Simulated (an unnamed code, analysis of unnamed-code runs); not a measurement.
# ZnF2(100): segregation of O_F, part 2 of 2

Question: does neutral O_F prefer the (100) surface of ZnF2 or the inside, and by how much? The same defect is put at one site in each of several layers from the top towards the middle of one slab. Model: a cell of 72 host atoms with 1 F taken out and 1 O put in.

unnamed code; plane-wave PAW DFT, PBEsol; a slab with vacuum, neutral defects.

So far. Step 2 (The clean slab): On a dense mesh the slab's energy differs by under 1 meV an atom, so the sampling is kept; the layers are compared at one sampling, where most of this error should cancel, which was not tested. Step 3 (Does the supercell reconstruct?): Atoms end at most 0.01 Å from the small cell's positions, so the small cell's structure is at least a local minimum.

## 4. The defect, layer by layer

Level of this step: plane-wave PAW DFT, PBEsol, periodic cell with vacuum; relaxation of a neutral defect in a slab; PAW set soft_1 (unnamed code).

Each layer's defect is relaxed from random displacements. Layer 1 is shown in full.

Input file layer1_M1.relax/input.yaml:

```yaml
crystal:
  lattice:
    - [0.0, 9.39867, 0.0]
    - [-9.405888, 0.0, 0.0]
    - [0.0, 0.0, 22.0]
  atoms:
    - { symbol: Zn, position: [0.16567108, 0.23788288, 0.33822877] }
    - { symbol: Zn, position: [0.332243, -0.0075997, 0.44642214] }
    - { symbol: Zn, position: [0.16554327, 0.24243155, 0.55372646] }
    - { symbol: Zn, position: [0.33250308, -0.01209423, 0.66185581] }
    - { symbol: F, position: [0.33220085, 0.3553708, 0.37662012] }
    - { symbol: F, position: [0.16552176, 0.39018355, 0.48657541] }
    - { symbol: F, position: [0.33237012, 0.17851189, 0.29325124] }
    - { symbol: F, position: [0.16559259, 0.09781069, 0.40670305] }
    - { symbol: F, position: [0.33222613, 0.34775358, 0.59346688] }
    - { symbol: F, position: [0.16561898, 0.42876268, 0.70687936] }
    - { symbol: F, position: [0.33221244, 0.14011505, 0.51358039] }
    - { symbol: F, position: [0.16558741, 0.105454, 0.62350669] }
    - { symbol: Zn, position: [0.1655674, 0.73807558, 0.33822105] }
    - { symbol: Zn, position: [0.33219973, 0.49238487, 0.44636098] }
    - { symbol: Zn, position: [0.16558531, 0.74235091, 0.55368124] }
    - { symbol: Zn, position: [0.33228238, 0.48802601, 0.6618795] }
    - { symbol: F, position: [0.33221717, 0.85547578, 0.37664206] }
    - { symbol: F, position: [0.16554031, 0.89013576, 0.48656502] }
    - { symbol: F, position: [0.33224065, 0.67874244, 0.293231] }
    - { symbol: F, position: [0.16552834, 0.59773958, 0.40661088] }
    - { symbol: F, position: [0.33226758, 0.84775407, 0.59340332] }
    - { symbol: F, position: [0.16589961, 0.9283524, 0.7067892] }
    - { symbol: F, position: [0.3322581, 0.64018738, 0.5134698] }
    - { symbol: F, position: [0.16559683, 0.60533648, 0.62340573] }
    - { symbol: Zn, position: [0.49899514, 0.2379294, 0.3382309] }
    - { symbol: Zn, position: [0.6655642, -0.00758784, 0.44640902] }
    - { symbol: Zn, position: [0.49887937, 0.24239254, 0.55374457] }
    - { symbol: Zn, position: [0.66583649, -0.01214996, 0.66187946] }
    - { symbol: F, position: [0.66555697, 0.35538027, 0.37661479] }
    - { symbol: F, position: [0.49885592, 0.3901663, 0.48658376] }
    - { symbol: F, position: [0.66569441, 0.17841337, 0.29328506] }
    - { symbol: F, position: [0.49889948, 0.09780921, 0.40669067] }
    - { symbol: F, position: [0.66555188, 0.34773898, 0.59347753] }
    - { symbol: O, position: [0.49893572, 0.42857461, 0.70685204] }
    - { symbol: F, position: [0.6655259, 0.14014386, 0.51357038] }
    - { symbol: F, position: [0.49893596, 0.10544343, 0.6235413] }
    - { symbol: Zn, position: [0.49891528, 0.7380672, 0.33821501] }
    - { symbol: Zn, position: [0.665525, 0.49235941, 0.44637365] }
    - { symbol: Zn, position: [0.49892219, 0.74235715, 0.55370357] }
    - { symbol: Zn, position: [0.66561943, 0.48797345, 0.66189768] }
    - { symbol: F, position: [0.66555697, 0.85549713, 0.37661786] }
    - { symbol: F, position: [0.4989135, 0.89014683, 0.48657243] }
    - { symbol: F, position: [0.66557829, 0.67869183, 0.29322576] }
    - { symbol: F, position: [0.49888647, 0.59768997, 0.40658911] }
    - { symbol: F, position: [0.66562701, 0.84773526, 0.59341212] }
    - { symbol: F, position: [0.49921226, 0.92822425, 0.70678336] }
    - { symbol: F, position: [0.66555646, 0.64015182, 0.51349141] }
    - { symbol: F, position: [0.49892283, 0.60540998, 0.62346717] }
    - { symbol: Zn, position: [0.83233525, 0.23788489, 0.33823654] }
    - { symbol: Zn, position: [0.99889655, -0.00759119, 0.44640813] }
    - { symbol: Zn, position: [0.83220251, 0.2423941, 0.55373917] }
    - { symbol: Zn, position: [0.99917422, -0.01207593, 0.66184801] }
    - { symbol: F, position: [0.99888137, 0.35540338, 0.37658451] }
    - { symbol: F, position: [0.83220215, 0.39015355, 0.48657684] }
    - { symbol: F, position: [0.99903178, 0.17825246, 0.29331454] }
    - { symbol: F, position: [0.83223268, 0.09783584, 0.40671757] }
    - { symbol: F, position: [0.99887871, 0.34770911, 0.59349278] }
    - { symbol: F, position: [0.83228966, 0.42863761, 0.70688194] }
    - { symbol: F, position: [0.99887552, 0.14015196, 0.51356427] }
    - { symbol: F, position: [0.83223221, 0.10544192, 0.62352355] }
    - { symbol: Zn, position: [0.83224503, 0.73804579, 0.3382047] }
    - { symbol: Zn, position: [0.99885091, 0.49237616, 0.44635157] }
    - { symbol: Zn, position: [0.83224989, 0.74234743, 0.553688] }
    - { symbol: Zn, position: [0.9989359, 0.48801693, 0.66188787] }
    - { symbol: F, position: [0.99887774, 0.8555401, 0.37659744] }
    - { symbol: F, position: [0.83223188, 0.89015269, 0.48656596] }
    - { symbol: F, position: [0.99892494, 0.67864623, 0.29323833] }
    - { symbol: F, position: [0.83219188, 0.59773591, 0.40660542] }
    - { symbol: F, position: [0.99893793, 0.84770987, 0.59342062] }
    - { symbol: F, position: [0.83258868, 0.92831911, 0.70679823] }
    - { symbol: F, position: [0.99887601, 0.64016265, 0.5134766] }
    - { symbol: F, position: [0.83224798, 0.6053526, 0.6234473] }
basis:
  ecutwfc: 420
  xc_grid: 2
hamiltonian:
  xc: pbesol
  pseudopotentials: { kind: paw, paw: { folder: soft_1 }, xc_functional: pbe }
kpoints:
  mp_grid: { grid: [2, 2, 1] }
magnetization:
  spin_polarized: true
  initial_magnetization: 1
  spin_locking: { lock_magnetization: hard }
scf:
  occupations: { method: fermi_dirac, width: 0.01 }
  max_iter: 80
output:
  forces: true
relax:
  f_tol: 0.03
  max_steps: 90
  random_displacement: { amplitude: 0.05, seed: 1672 }
```

Started as:

```bash
dft run input.yaml --threads 32 --pin off --max-ram 84787MiB --backend cuda --events-out ev --progress --plain --runs-dir out --max-vram 78GiB
```

Numbers of over 12 decimals in the logs are rounded to 6 here.

What it wrote:

```text
[...]
Crystal: 72 atoms, lattice volume = 1944.862 Å³
Basis set: ecut = 420 eV, 37993 PW (Γ), exchange–correlation on 128×128×300 points (8 copies of the dense FFT grid, shifted against one another)
Bands: 384, of which v1, the nominal top of the filled ones, is band 312 counted from 1 (311 counted from 0)
[...]
k-points: 4
[...]
SCF iter  13: F=-116944.840551 eV  HF=-116944.840553 eV  |F-HF|=1.87e-6  |Δ(HF+E_count)|=   3.97e-6  Δρ=1.40e-5 (↑7.37e-6 ↓1.40e-5)  dr2=3.16e-6  dr2_m=8.07e-7  M=1.000 μB ∫|m|=1.099 μB  ethr=8.34e-10 [...]
SCF 1 converged in 13 iterations: F = -116944.840551 eV  dr2 = 3.16e-6
[...]
relax step   1: F+E_penalty+E_count = -116944.84055124 eV  Δ(F+E_penalty+E_count) = +0.000e0 eV  max|allowed force component| = 1.285e0 eV/Å  Δτ_max = 0.0000 Å  (13 SCF iters, dr2 threshold 2.25e-5 eV [...]
[...]
SCF 2 converged in 8 iterations: F = -116945.271663 eV  dr2 = 1.34e-5
[...]
SCF 9 converged in 8 iterations: F = -116945.631140 eV  dr2 = 4.38e-6
[...]
SCF 10 converged in 10 iterations: F = -116945.649443 eV  dr2 = 7.26e-8
[...]
SCF 11 converged in 8 iterations: F = -116945.646532 eV  dr2 = 1.08e-6
[...]
SCF 13 converged in 10 iterations: F = -116945.653360 eV  dr2 = 7.59e-9
[...]
SCF converged after 10 iterations
[...]
```

Wall time 24 s (1 × NVIDIA GB200 with 32 threads of Arm Neoverse V2, shared host); peak memory 1.6 GiB.

The steps of the relaxation:

| step | energy less that of the first step (eV) | largest force component (eV/Å) |
| --- | --- | --- |
| 1 | 0.0000 | 1.2848 |
| 2 | -0.4311 | 0.8400 |
| 3 | -0.7542 | 0.0564 |
| 4 | -0.7579 | 0.0353 |
| 5 | -0.7604 | 0.0347 |
| 6 | -0.7648 | 0.2893 |
| 7 | -0.7684 | 0.2736 |
| 8 | -0.7933 | 0.3007 |
| 9 | -0.7906 | 0.3291 |
| 10 | -0.8089 | 0.1403 |
| 11 | -0.8060 | 0.2833 |
| 12 | -0.8118 | 0.0400 |
| 13 | -0.8128 | 0.0290 |

Relaxation steps 9, 11 were tried and not accepted.

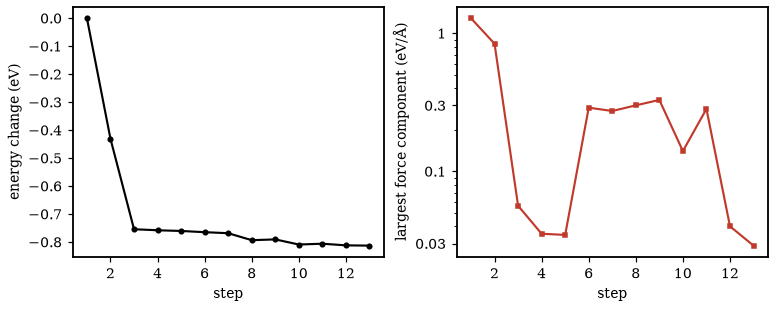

Energy and largest force along the relaxation.

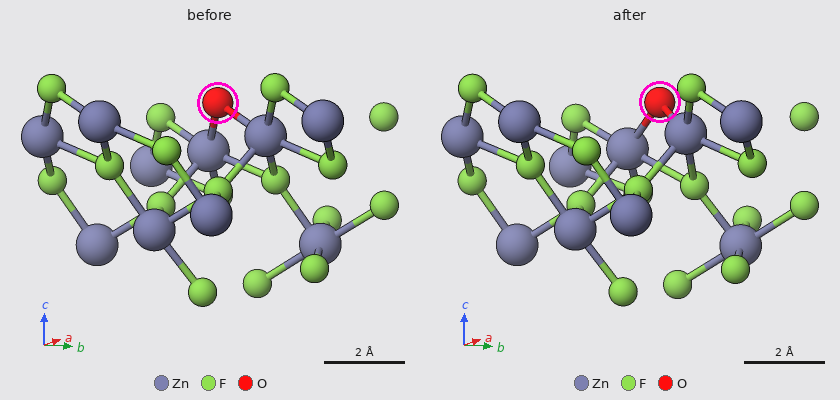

Before and after: the atoms that start within 5 Å of the centre. O34, which moves most, is ringed if it is among them. Bonds to atoms that aren't drawn are left out.

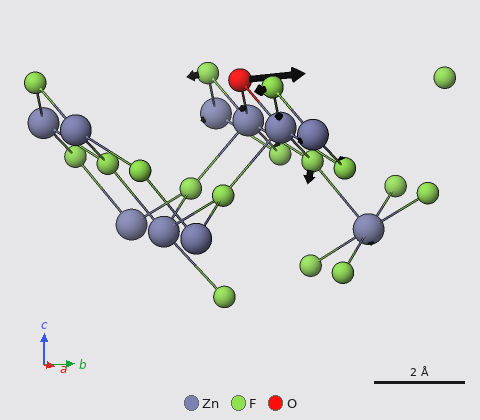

Displacements in the relaxation from the typed sites near the centre, exaggerated, the mean shift taken out; the longest in the cell stands for 0.62 Å. Bonds to atoms that aren't drawn are left out.

The atoms that moved most (Å, from the sites as typed, ahead of the random displacement, the mean shift of all atoms taken out):

| atom | dx | dy | dz | length |
| --- | --- | --- | --- | --- |
| O34 | -0.615 | 0.001 | 0.055 | 0.617 |
| F48 | 0.032 | -0.001 | -0.150 | 0.153 |
| F58 | 0.126 | 0.040 | -0.026 | 0.135 |
| F10 | 0.126 | -0.039 | -0.026 | 0.134 |
| Zn40 | 0.017 | 0.038 | 0.052 | 0.066 |
| Zn16 | 0.016 | -0.036 | 0.051 | 0.065 |
| Zn64 | 0.042 | 0.001 | -0.020 | 0.047 |
| F57 | 0.001 | 0.001 | -0.044 | 0.044 |

Neighbours of O34 at the end:

| atom | distance (Å) |
| --- | --- |
| Zn40 | 1.887 |
| Zn16 | 1.887 |
| F48 | 2.278 |
| F10 | 3.258 |
| F58 | 3.259 |
| F33 | 3.278 |
| F9 | 3.279 |
| F72 | 3.778 |
| F24 | 3.780 |

All relaxations:

| layer | depth (Å) | moment (μB) | outcome | structures computed | largest displacement from the input (Å) | time |
| --- | --- | --- | --- | --- | --- | --- |
| 1 | 0.00 | 1 | converged | 13 | 0.62 | 24 s |
| 2 | 1.84 | 1 | converged | 7 | 0.28 | 14 s |
| 3 | 4.25 | 1 | converged | 5 | 0.05 | 9.6 s |

The relaxation ends 11 meV an atom lower than the displaced start, with a largest force component of 0.029 eV/Å.

## 5. Energies and states

Single points on the relaxed structures give the energies, all at one sampling, and show where the defect's states lie.

Input file layer2_M1.point.pbesol/input.yaml:

```yaml
crystal:
  lattice:
    - [0.0, 9.39867, 0.0]
    - [-9.405888, 0.0, 0.0]
    - [0.0, 0.0, 22.0]
  atoms:
    - { symbol: Zn, position: [0.16642785, 0.23610577, 0.33849248] }
    - { symbol: Zn, position: [0.33431014, -0.00967816, 0.44801158] }
[... 13 atom lines left out ...]
    - { symbol: Zn, position: [0.33641394, 0.49806306, 0.6594977] }
[... 17 atom lines left out ...]
    - { symbol: F, position: [0.49898578, 0.40318832, 0.70029314] }
[... 4 atom lines left out ...]
    - { symbol: Zn, position: [0.49899627, 0.73317263, 0.55780502] }
    - { symbol: Zn, position: [0.661533, 0.49795696, 0.65949729] }
[... 4 atom lines left out ...]
    - { symbol: F, position: [0.66549511, 0.84586242, 0.59441078] }
[... 2 atom lines left out ...]
    - { symbol: O, position: [0.49895729, 0.61040605, 0.63148744] }
[... 23 atom lines left out ...]
    - { symbol: F, position: [0.83705811, 0.60799834, 0.62125706] }
basis:
  ecutwfc: 420
  xc_grid: 2
hamiltonian:
  xc: pbesol
  pseudopotentials: { kind: paw, paw: { folder: soft_1 }, xc_functional: pbe }
kpoints:
  mp_grid: { grid: [2, 2, 1] }
magnetization:
  spin_polarized: true
  initial_magnetization: 1
  spin_locking: { lock_magnetization: hard }
scf:
  occupations: { method: fermi_dirac, width: 0.01 }
  max_iter: 100
output:
  forces: true
  eigenvalues: true
  eigenstates: { localisation: true }
  populations: true
  write_density: true
  write_potential: true
  volumetric_format: npy
checkpoint:
  write: "../layer2_M1.point.pbesol.run"
  compress: false
  write_wavefunctions: false
  write_every: 100000
```

What it wrote:

```text
[...]
Crystal: 72 atoms, lattice volume = 1944.862 Å³
Basis set: ecut = 420 eV, 37993 PW (Γ), exchange–correlation on 128×128×300 points (8 copies of the dense FFT grid, shifted against one another)
Bands: 384, of which v1, the nominal top of the filled ones, is band 312 counted from 1 (311 counted from 0)
[...]
spin=Collinear: LDOS preconditioning applied to the charge; magnetization (m = ρ↑ − ρ↓) channel mixes plain (no charge-response kernel on spin).
SCF iter   2: F=—  HF=-116953.560322 eV  |F-HF|=—  |Δ(HF+E_count)|=    2.27e1  Δρ=1.95e-2 (↑1.75e-2 ↓1.95e-2)  dr2=2.83e1  dr2_m=1.96e-1  M=1.000 μB ∫|m|=1.072 μB  β_m=0.37  ethr=3.10e-3  ⟨swp⟩=2.8  H [...]
[...]
SCF iter   5: F=—  HF=-116946.199269 eV  |F-HF|=—  |Δ(HF+E_count)|=   2.36e-1  Δρ=9.77e-3 (↑9.77e-3 ↓9.01e-3)  dr2=4.94e0  dr2_m=3.41e-3  M=1.000 μB ∫|m|=1.068 μB  β_m=0.66  ethr=1.02e-3  ⟨swp⟩=2.0  H [...]
SCF iter   6: F=—  HF=-116946.084162 eV  |F-HF|=—  |Δ(HF+E_count)|=   1.15e-1  Δρ=8.13e-3 (↑8.13e-3 ↓7.68e-3)  dr2=3.61e0  dr2_m=4.48e-3  M=1.000 μB ∫|m|=1.074 μB  β_m=0.66  ethr=7.92e-4  ⟨swp⟩=3.0  H [...]
[...]
SCF 1 converged in 24 iterations: F = -116945.850022 eV  dr2 = 5.30e-9
[...]
SCF converged after 24 iterations
[...]
--- Löwdin populations: 72 sites ---
[...]
spilling = 0.004923 (of n_electrons = 623.000000)
[...]
```

It took 7.2 s on 1 × NVIDIA GB200 with 32 threads; peak memory 3.7 GiB; 82 s of CPU time.

States next to the filling edge at the first k-point, on the run's own zero (eigenstates.tsv). The participation number counts the atoms that a state is spread over, of 72; bands count from 0.

| spin | band | energy (eV) | occupation | participation | largest share on | share |
| --- | --- | --- | --- | --- | --- | --- |
| down | 305 | -3.461 | 1.00 | 43.7 | Zn64 | 0.04 |
| down | 306 | -3.366 | 1.00 | 9.6 | F46 | 0.13 |
| down | 307 | -3.350 | 1.00 | 12.0 | F7 | 0.11 |
| down | 308 | -3.340 | 1.00 | 11.2 | F19 | 0.12 |
| down | 309 | -3.139 | 1.00 | 3.4 | O48 | 0.51 |
| down | 310 | -3.119 | 1.00 | 7.4 | O48 | 0.24 |
| down | 311 | -2.761 | 0.00 | 2.9 | O48 | 0.56 |
| down | 312 | 0.343 | 0.00 | 68.3 | Zn50 | 0.02 |
| down | 313 | 1.216 | 0.00 | 49.8 | Zn52 | 0.04 |
| down | 314 | 2.292 | 0.00 | 22.9 | Zn13 | 0.07 |
| down | 315 | 2.346 | 0.00 | 24.1 | Zn64 | 0.09 |
| up | 306 | -3.464 | 1.00 | 44.6 | Zn63 | 0.03 |
| up | 307 | -3.367 | 1.00 | 9.5 | F46 | 0.13 |
| up | 308 | -3.350 | 1.00 | 12.8 | F31 | 0.11 |
| up | 309 | -3.349 | 1.00 | 8.9 | O48 | 0.26 |
| up | 310 | -3.340 | 1.00 | 11.2 | F43 | 0.12 |
| up | 311 | -3.301 | 1.00 | 8.6 | O48 | 0.19 |
| up | 312 | 0.334 | 0.00 | 68.5 | Zn50 | 0.02 |
| up | 313 | 1.206 | 0.00 | 50.1 | Zn52 | 0.03 |
| up | 314 | 2.291 | 0.00 | 23.0 | Zn13 | 0.07 |
| up | 315 | 2.323 | 0.00 | 23.6 | Zn64 | 0.09 |
| up | 316 | 2.541 | 0.00 | 61.3 | Zn64 | 0.04 |

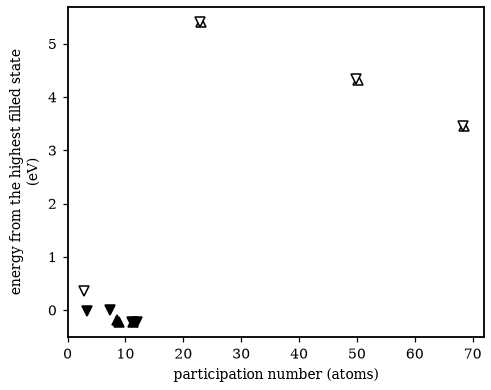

States next to the filling edge at the first k-point: energy against spread. Filled marks are occupied, open marks empty; triangles up and down are the spins.

Under PBEsol, periodic cell with vacuum at the first k-point of a 2×2×1 Γ-centred mesh, the highest filled state is spin down, spread over 7 of 72 atoms, and the lowest empty one, 0.36 eV above it, is spin down, spread over 3 of 72 atoms.

The largest moments in the atoms' spheres: O48 0.54, F34 0.12, Zn16 0.06, Zn40 0.06, Zn39 0.04, F45 0.02 μB.

Against the clean slab and F (F2 molecule) and O (O2 molecule):

| layer | depth (Å) | total moment (μB) | formation energy (eV) | against the deepest layer (eV) |
| --- | --- | --- | --- | --- |
| 1 | 0.00 | 1 | 3.53 | 0.09 |
| 2 | 1.84 | 1 | 3.33 | -0.10 |
| 3 | 4.25 | 1 | 3.44 | 0.00 |

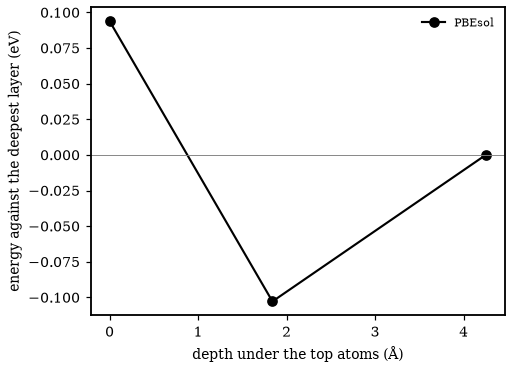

Lowest energy of the defect in each layer, against the deepest one.

## 6. Summary of results

* highest less deepest of the layers obtained (PBEsol): 0.09 eV
* layer of the lowest energy (PBEsol): 2

What this shows: Under PBEsol O_F is 0.09 eV higher in layer 1 than in layer 3, 4.2 Å down, and layer 2 is lowest of all, by 0.10 eV: it gathers just under the surface. At 600 K the Boltzmann factor between the best layer and the deepest is about 7 a site, entropy of vibration left out. The two deepest layers differ by 0.10 eV, so it has not levelled off: the slab is too thin, or the sites are unlike. The clean slab's gap at this sampling is 3.65 eV. Limits: neutral states alone; one site a layer, which need not be the same crystallographic site in every layer, at most four layers; one defect on one side of the slab, 9.4 Å from its images and with no dipole correction; the deepest layer of so thin a slab is not yet bulk, and the thickness was not varied; the in-plane lattice is the database's, not relaxed here; no adsorbates, no temperature.

[Logs are printed without paths, hosts, clocks, repeated set-up lines and the standing remarks that a program may print on its own settings, such as how far it seeks lower states.]

[Hosts, paths, dates, database ids (printed as entryN), source tags and the programs' standing remarks are cut or masked in the printed files.]

[Maps of the electrostatic potential energy from the unnamed code leave out the sawtooth potential of an applied field or a dipole correction, so their vacuum need not be flat.]
